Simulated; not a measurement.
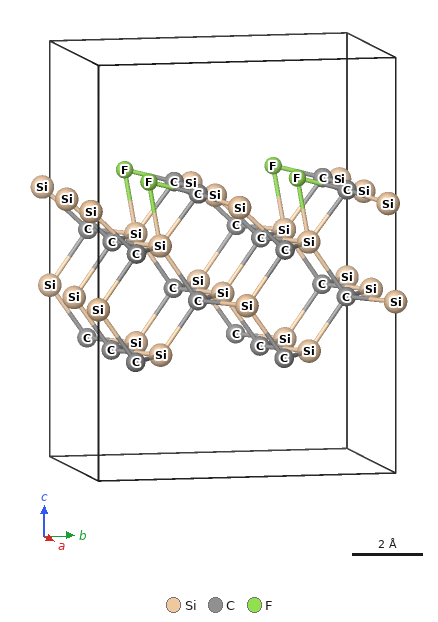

The structure as given in the input (ball-and-stick view of the 2 × 2 repeat of the cell, with the vacuum cut short, seen slightly off an axis). An atom can appear more than once, as a periodic image.

# Geometry relaxation, with input and output: Si4C4F (part 1 of 3)

Si4C4F (slab, 9 atoms in the cell), computed with DFT PBE, scalar-relativistic, plane waves, PAW, PAW set soft_1, spin-polarised.

The structure derives from an entry of the Crystallography Open Database. The input holds or restrains some coordinates. Forces given for the steps count only the free coordinates.

**Input file**
```yaml
crystal:
  lattice:
    - [3.0967389835, 0.0, 0.0]
    - [0.0, 4.3794502696, 0.0]
    - [0.0, 0.0, 20.1332068295]
  atoms:
    - { symbol: Si, position: [0.5, 0.5, 0.198676745] }
    - { symbol: C, position: [0.0, 0.25, 0.198676745] }
    - { symbol: Si, position: [0.0, 0.0, 0.2755829977] }
    - { symbol: C, position: [0.5, 0.75, 0.2755829977] }
    - { symbol: Si, position: [0.5, 0.4971400051, 0.3554907352] }
    - { symbol: C, position: [0.0, 0.2559423864, 0.3541649037] }
    - { symbol: Si, position: [0.0, 0.9498903695, 0.41689525] }
    - { symbol: C, position: [0.5, 0.7547379437, 0.428804358] }
    - { symbol: F, position: [0.5, 1.4214046103, 0.4478583081], spin: 1.0 }
basis:
  ecutwfc: 420
kpoints:
  mp_grid: { grid: [9, 6, 1] }
hamiltonian:
  xc: pbe
  pseudopotentials: { kind: paw, paw: { folder: soft_1 } }
scf:
  occupations: { method: gaussian, width: 0.05 }
output:
  forces: true
  eigenvalues: true
  populations: true
  write_density: true
  write_potential: true
  elf: true
  volumetric_format: npy
magnetization:
  spin_polarized: true
relax:
  adjacent_minimum: "off"
  f_tol: 0.025
  max_steps: 16
  constraints: [{ sites: [0, 1, 2, 3, 4, 5, 6, 7] }, { sites: [8], fix: xy }]
efield:
  axis: 3
  dipole_correction: true
  ramp_width: 0.04
```

Launch command:
```bash
dft run input.yaml --threads 2 --pin off --max-ram 6144MiB --backend cpu --events-out ev --progress --plain --runs-dir out
```

**Log**
```
Engine: dft, x86_64-unknown-linux-gnu
Pseudopotentials: kind: paw
Pseudopotential: Si, paw, valence charge 4, recommended cutoff 420 eV (normal), [file]
Pseudopotential: C, paw, valence charge 4, recommended cutoff 420 eV (normal), [file]
Pseudopotential: F, paw, valence charge 7, recommended cutoff 420 eV (normal), [file]
Functional definition: PBE
  parameter kappa = 0.804
  parameter beta = 0.06672455060314922
  exchange = pbe_x(kappa = kappa, mu = beta*pi^2/3)
  correlation = pbe_c(beta = beta)
Crystal: 9 atoms, lattice volume = 273.047 Å³
Basis set: ecut = 420 eV, 5299 PW (Γ), exchange–correlation on 48×60×270 points (8 copies of the dense FFT grid, shifted against one another)
Bands: 29, of which v1, the nominal top of the filled ones, is band 20 counted from 1 (19 counted from 0)
Symmetry: 2 space group operations
k-points: 20 of 54 (time reversal used)
Non-local potential: Si, projectors of the file, l = 0: 2, l = 1: 2, l = 2: 1
Non-local potential: C, projectors of the file, l = 0: 2, l = 1: 2, l = 2: 1
Non-local potential: F, projectors of the file, l = 0: 2, l = 1: 2, l = 2: 1
PAW form: soft (Blöchl's): semilocal exchange-correlation on the pseudo side does not see the compensation charge
PAW one-centre angular grid: Si, 110 points (default); XC on 64 Gauss nodes
PAW one-centre angular grid: C, 110 points (default); XC on 64 Gauss nodes
PAW one-centre angular grid: F, 110 points (default); XC on 64 Gauss nodes
Initial density: superposition of atomic densities (neutral atoms: chi_scale 0, normalization atom)
Starting moments: Σ|m| = 1 μB on 1 of 9 sites
Initial wavefunctions: pseudopotential atomic-orbital guess
Functional: x = pbe(κ = 0.804, μ = 0.2195149727645171), c = pbe(β = 0.06672455060314922)
SCF iter   1: F=—  HF=-4356.510524 eV  |F-HF|=—  |Δ(HF+E_count)|=         —  Δρ=4.75e-2 (↑4.55e-2 ↓4.75e-2)  dr2=2.90e1  dr2_m=9.12e-1  M=0.212 μB ∫|m|=0.282 μB  β_m=0.30  ethr=3.10e-3  p=-0.000 e·Å  D=-8.04e-8 V/Å  ΔV_dip=0.00 eV  dr2_dipole=5.37e-1  V_vac-E_F(+/−)=6.34/6.34 eV  ⟨swp⟩=10.0  Hψ=8432  notcnv=0  defer=23
efield: sawtooth ramp at fractional position 0.8033 (placed from the atoms, in the widest stretch of the axis that holds none; the zero of the levels goes with the place), width 0.0400; the density the first Hamiltonian is built on has a dipole p = -0.000 e·Å; the dipole correction subtracts the counter field D = -8.04e-8 V/Å, which shifts the + side's vacuum level by +0.00 eV against the − side's; the planar-averaged density in the ramp window peaks in size at 1.3e-7 e/Å³
preconditioner: auto → LDOS  [metal: Δε(μ)=0.038 eV  Ē_g=12.017 eV  σ=0.050 eV  W_gap=0.40  n_scr=30 (ndim 8)  ℏωp=13.7 eV  f_vac=0.569  D(μ)=3.21/eV (n_scr^D=10)]
spin=Collinear: LDOS preconditioning applied to the charge; magnetization (m = ρ↑ − ρ↓) channel mixes plain (no charge-response kernel on spin).
SCF iter   2: F=—  HF=-4351.524770 eV  |F-HF|=—  |Δ(HF+E_count)|=    4.99e0  Δρ=2.91e-2 (↑2.91e-2 ↓2.89e-2)  dr2=1.13e1  dr2_m=5.12e-1  M=0.209 μB ∫|m|=0.254 μB  β_m=0.30  ethr=3.10e-3  p=0.033 e·Å  D=2.21e-2 V/Å  ΔV_dip=-0.44 eV  dr2_dipole=1.88e-1  V_vac-E_F(+/−)=5.49/5.93 eV  ⟨swp⟩=3.1  Hψ=2686  notcnv=0  defer=134  κ⁻¹=1.0e0(r=1)
SCF iter   3: F=—  HF=-4348.829232 eV  |F-HF|=—  |Δ(HF+E_count)|=    2.70e0  Δρ=1.57e-2 (↑1.57e-2 ↓1.23e-2)  dr2=1.47e0  dr2_m=2.87e-1  M=0.270 μB ∫|m|=0.297 μB  β_m=0.30  ethr=3.10e-3  p=0.090 e·Å  D=6.00e-2 V/Å  ΔV_dip=-1.21 eV  dr2_dipole=1.27e-1  V_vac-E_F(+/−)=3.96/5.16 eV  ⟨swp⟩=4.8  Hψ=3490  notcnv=0  defer=153  κ⁻¹=1.9e-2(r=2)
SCF iter   4: F=—  HF=-4348.785387 eV  |F-HF|=—  |Δ(HF+E_count)|=   4.38e-2  Δρ=1.19e-2 (↑1.19e-2 ↓9.08e-3)  dr2=8.28e-1  dr2_m=1.61e-1  M=0.270 μB ∫|m|=0.293 μB  β_m=0.30  ethr=3.10e-3  p=0.087 e·Å  D=5.74e-2 V/Å  ΔV_dip=-1.16 eV  dr2_dipole=3.51e-2  V_vac-E_F(+/−)=3.90/5.06 eV  ⟨swp⟩=1.2  Hψ=1453  notcnv=0  defer=148  κ⁻¹=8.7e-3(r=3)
SCF iter   5: F=—  HF=-4348.705722 eV  |F-HF|=—  |Δ(HF+E_count)|=   7.97e-2  Δρ=7.93e-3 (↑7.93e-3 ↓5.75e-3)  dr2=9.63e-2  dr2_m=9.71e-2  M=0.274 μB ∫|m|=0.292 μB  β_m=0.30  ethr=2.12e-3  p=0.095 e·Å  D=6.26e-2 V/Å  ΔV_dip=-1.26 eV  dr2_dipole=1.15e-2  V_vac-E_F(+/−)=3.42/4.68 eV  ⟨swp⟩=4.5  Hψ=2021  notcnv=0  defer=150  κ⁻¹=4.0e-4(r=4)
SCF iter   6: F=—  HF=-4348.717890 eV  |F-HF|=—  |Δ(HF+E_count)|=   1.22e-2  Δρ=6.16e-3 (↑6.16e-3 ↓4.15e-3)  dr2=5.02e-2  dr2_m=5.51e-2  M=0.292 μB ∫|m|=0.305 μB  β_m=0.30  ethr=2.47e-4  p=0.101 e·Å  D=6.69e-2 V/Å  ΔV_dip=-1.35 eV  dr2_dipole=2.75e-3  V_vac-E_F(+/−)=3.40/4.75 eV  ⟨swp⟩=2.5  Hψ=1723  notcnv=0  defer=152  κ⁻¹=2.5e-4(r=5)
SCF iter   7: F=—  HF=-4348.729519 eV  |F-HF|=—  |Δ(HF+E_count)|=   1.16e-2  Δρ=4.42e-3 (↑4.42e-3 ↓3.04e-3)  dr2=1.23e-2  dr2_m=3.23e-2  M=0.305 μB ∫|m|=0.316 μB  β_m=1.20  ethr=1.29e-4  p=0.114 e·Å  D=7.59e-2 V/Å  ΔV_dip=-1.53 eV  dr2_dipole=3.96e-4  V_vac-E_F(+/−)=3.24/4.77 eV  ⟨swp⟩=3.9  Hψ=1943  notcnv=0  defer=152
Mixer restart at iter 7: flushing history
spin-set hold released at iteration 7 (site moments contracting): the magnetisation degrees of freedom join the quasi-Newton model from the next iteration; the mixer history was flushed
SCF iter   8: F=—  HF=-4348.738986 eV  |F-HF|=—  |Δ(HF+E_count)|=   9.47e-3  Δρ=1.41e-3 (↑1.41e-3 ↓1.25e-3)  dr2=3.18e-2  dr2_m=1.09e-3  M=0.373 μB ∫|m|=0.381 μB  β_m=0.30  ethr=3.16e-5  p=0.115 e·Å  D=7.62e-2 V/Å  ΔV_dip=-1.53 eV  dr2_dipole=1.04e-2  V_vac-E_F(+/−)=3.26/4.79 eV  ⟨swp⟩=2.0  Hψ=1958  notcnv=0  defer=152
density mixer auto → msr1: a metal under ldos (density of states about μ 0.96 of a free-electron gas's, 30 screened modes)
SCF iter   9: F=—  HF=-4348.742792 eV  |F-HF|=—  |Δ(HF+E_count)|=   3.81e-3  Δρ=1.67e-3 (↑1.67e-3 ↓7.76e-4)  dr2=2.28e-2  dr2_m=1.61e-3  M=0.368 μB ∫|m|=0.376 μB  β_m=0.65  ethr=3.16e-5  p=0.116 e·Å  D=7.70e-2 V/Å  ΔV_dip=-1.55 eV  dr2_dipole=7.28e-3  V_vac-E_F(+/−)=3.25/4.80 eV  ⟨swp⟩=1.0  Hψ=1095  notcnv=0  defer=152
SCF iter  10: F=—  HF=-4348.751035 eV  |F-HF|=—  |Δ(HF+E_count)|=   8.24e-3  Δρ=8.55e-4 (↑8.55e-4 ↓4.47e-4)  dr2=1.85e-2  dr2_m=5.80e-4  M=0.396 μB ∫|m|=0.422 μB  β_m=0.83  ethr=3.16e-5  p=0.123 e·Å  D=8.16e-2 V/Å  ΔV_dip=-1.64 eV  dr2_dipole=7.57e-3  V_vac-E_F(+/−)=3.25/4.90 eV  ⟨swp⟩=3.2  Hψ=1920  notcnv=0  defer=152
SCF iter  11: F=—  HF=-4348.752403 eV  |F-HF|=—  |Δ(HF+E_count)|=   1.37e-3  Δρ=3.04e-4 (↑3.04e-4 ↓2.94e-4)  dr2=1.29e-3  dr2_m=1.74e-4  M=0.360 μB ∫|m|=0.444 μB  β_m=0.85  ethr=3.16e-5  p=0.129 e·Å  D=8.53e-2 V/Å  ΔV_dip=-1.72 eV  dr2_dipole=3.77e-4  V_vac-E_F(+/−)=3.23/4.95 eV  ⟨swp⟩=3.1  Hψ=1561  notcnv=0  defer=150
SCF iter  12: F=—  HF=-4348.752581 eV  |F-HF|=—  |Δ(HF+E_count)|=   1.78e-4  Δρ=1.71e-4 (↑1.71e-4 ↓1.10e-4)  dr2=3.83e-4  dr2_m=4.06e-5  M=0.357 μB ∫|m|=0.445 μB  β_m=0.92  ethr=3.31e-6  p=0.128 e·Å  D=8.50e-2 V/Å  ΔV_dip=-1.71 eV  dr2_dipole=1.43e-4  V_vac-E_F(+/−)=3.23/4.94 eV  ⟨swp⟩=2.8  Hψ=1783  notcnv=0  defer=143
SCF iter  13: F=—  HF=-4348.752630 eV  |F-HF|=—  |Δ(HF+E_count)|=   4.93e-5  Δρ=1.01e-4 (↑1.01e-4 ↓7.59e-5)  dr2=7.46e-5  dr2_m=1.49e-5  M=0.354 μB ∫|m|=0.447 μB  β_m=0.96  ethr=9.82e-7  p=0.128 e·Å  D=8.46e-2 V/Å  ΔV_dip=-1.70 eV  dr2_dipole=1.26e-5  V_vac-E_F(+/−)=3.23/4.93 eV  ⟨swp⟩=2.6  Hψ=1665  notcnv=0  defer=143
SCF iter  14: F=—  HF=-4348.752682 eV  |F-HF|=—  |Δ(HF+E_count)|=   5.24e-5  Δρ=5.00e-5 (↑5.00e-5 ↓3.47e-5)  dr2=9.66e-6  dr2_m=3.11e-6  M=0.347 μB ∫|m|=0.451 μB  β_m=0.97  ethr=4.01e-8  p=0.128 e·Å  D=8.46e-2 V/Å  ΔV_dip=-1.70 eV  dr2_dipole=1.84e-8  V_vac-E_F(+/−)=3.23/4.93 eV  ⟨swp⟩=28.9  Hψ=16125  notcnv=0
SCF iter  15: F=—  HF=-4348.752700 eV  |F-HF|=—  |Δ(HF+E_count)|=   1.77e-5  Δρ=4.08e-5 (↑4.08e-5 ↓2.29e-5)  dr2=8.92e-6  dr2_m=1.94e-6  M=0.341 μB ∫|m|=0.451 μB  β_m=0.99  ethr=2.48e-8  p=0.128 e·Å  D=8.46e-2 V/Å  ΔV_dip=-1.70 eV  dr2_dipole=2.26e-6  V_vac-E_F(+/−)=3.23/4.93 eV  ⟨swp⟩=18.2  Hψ=12237  notcnv=0
SCF iter  16: F=—  HF=-4348.752713 eV  |F-HF|=—  |Δ(HF+E_count)|=   1.28e-5  Δρ=2.83e-5 (↑2.83e-5 ↓2.59e-5)  dr2=2.64e-6  dr2_m=1.37e-6  M=0.333 μB ∫|m|=0.449 μB  β_m=0.99  ethr=2.29e-8  p=0.128 e·Å  D=8.46e-2 V/Å  ΔV_dip=-1.70 eV  dr2_dipole=3.90e-8  V_vac-E_F(+/−)=3.23/4.94 eV  ⟨swp⟩=16.9  Hψ=11851  notcnv=0
SCF iter  17: F=—  HF=-4348.752724 eV  |F-HF|=—  |Δ(HF+E_count)|=   1.14e-5  Δρ=2.39e-5 (↑2.35e-5 ↓2.39e-5)  dr2=8.90e-6  dr2_m=1.15e-6  M=0.323 μB ∫|m|=0.444 μB  β_m=0.88  ethr=6.78e-9  p=0.128 e·Å  D=8.46e-2 V/Å  ΔV_dip=-1.70 eV  dr2_dipole=3.31e-6  V_vac-E_F(+/−)=3.23/4.94 eV  ⟨swp⟩=19.8  Hψ=12255  notcnv=0  recentre
SCF iter  18: F=—  HF=-4348.752727 eV  |F-HF|=—  |Δ(HF+E_count)|=   3.13e-6  Δρ=1.74e-5 (↑1.74e-5 ↓1.62e-5)  dr2=8.80e-7  dr2_m=6.24e-7  M=0.321 μB ∫|m|=0.440 μB  β_m=1.00  ethr=6.78e-9  p=0.128 e·Å  D=8.46e-2 V/Å  ΔV_dip=-1.70 eV  dr2_dipole=2.11e-7  V_vac-E_F(+/−)=3.23/4.94 eV  ⟨swp⟩=16.4  Hψ=11090  notcnv=0
SCF iter  19: F=—  HF=-4348.752730 eV  |F-HF|=—  |Δ(HF+E_count)|=   2.60e-6  Δρ=1.36e-5 (↑1.36e-5 ↓1.08e-5)  dr2=2.48e-7  dr2_m=3.07e-7  M=0.316 μB ∫|m|=0.437 μB  β_m=1.00  ethr=2.26e-9  p=0.128 e·Å  D=8.45e-2 V/Å  ΔV_dip=-1.70 eV  dr2_dipole=1.38e-8  V_vac-E_F(+/−)=3.23/4.94 eV  ⟨swp⟩=17.6  Hψ=11269  notcnv=0
SCF iter  20: F=—  HF=-4348.752733 eV  |F-HF|=—  |Δ(HF+E_count)|=   2.88e-6  Δρ=8.97e-6 (↑8.35e-6 ↓8.97e-6)  dr2=5.40e-7  dr2_m=1.55e-7  M=0.312 μB ∫|m|=0.434 μB  β_m=1.00  ethr=6.36e-10  p=0.127 e·Å  D=8.45e-2 V/Å  ΔV_dip=-1.70 eV  dr2_dipole=1.63e-7  V_vac-E_F(+/−)=3.23/4.94 eV  ⟨swp⟩=18.6  Hψ=11324  notcnv=0
SCF iter  21: F=—  HF=-4348.752734 eV  |F-HF|=—  |Δ(HF+E_count)|=   1.14e-6  Δρ=5.81e-6 (↑4.44e-6 ↓5.81e-6)  dr2=2.33e-7  dr2_m=4.25e-8  M=0.308 μB ∫|m|=0.431 μB  β_m=0.83  ethr=6.36e-10  p=0.127 e·Å  D=8.45e-2 V/Å  ΔV_dip=-1.70 eV  dr2_dipole=4.71e-8  V_vac-E_F(+/−)=3.23/4.94 eV  ⟨swp⟩=14.7  Hψ=10705  notcnv=0
SCF iter  22: F=-4348.752734 eV  HF=-4348.752734 eV  |F-HF|=3.39e-8  |Δ(HF+E_count)|=   4.70e-7  Δρ=2.45e-6 (↑8.89e-7 ↓2.45e-6)  dr2=5.00e-8  dr2_m=4.09e-9  M=0.306 μB ∫|m|=0.429 μB  ethr=5.98e-10  p=0.127 e·Å  D=8.44e-2 V/Å  ΔV_dip=-1.70 eV  dr2_dipole=1.17e-8  V_vac-E_F(+/−)=3.24/4.94 eV  ⟨swp⟩=16.6  Hψ=10788  notcnv=0
SCF 1 converged in 22 iterations: F = -4348.752734 eV  dr2 = 5.00e-8
  greatest PAW one-centre occupation: 0.938 electrons in one spin orbital (limit 2), on the F atom at site 8 (counted from 0), in its partial waves of l = 0
relax step   1: F+E_penalty+E_count = -4348.75273434 eV  Δ(F+E_penalty+E_count) = +0.000e0 eV  max|allowed force component| = 3.769e0 eV/Å  Δτ_max = 0.0000 Å  (22 SCF iters, dr2 threshold 1.56e-5 eV, accepted)
Initial density: handed on by an earlier stage of this run
Starting moments: Σ|m| = 1 μB on 1 of 9 sites; this step starts from the density that it was given
Initial wavefunctions: those handed on with the density
iter 1 solved again at ethr=2.59e-4 eV; its pass at ethr=3.10e-3 eV (dr2=1.01e-1 eV) is discarded
```

Cost: the PBE relaxation behind this (9 atoms in its input) needed 2 min of wall time on 2 threads of Intel Xeon 6975P-C (Granite Rapids), with a peak memory of 0.65 GiB. The host was shared, and the program was a development build.
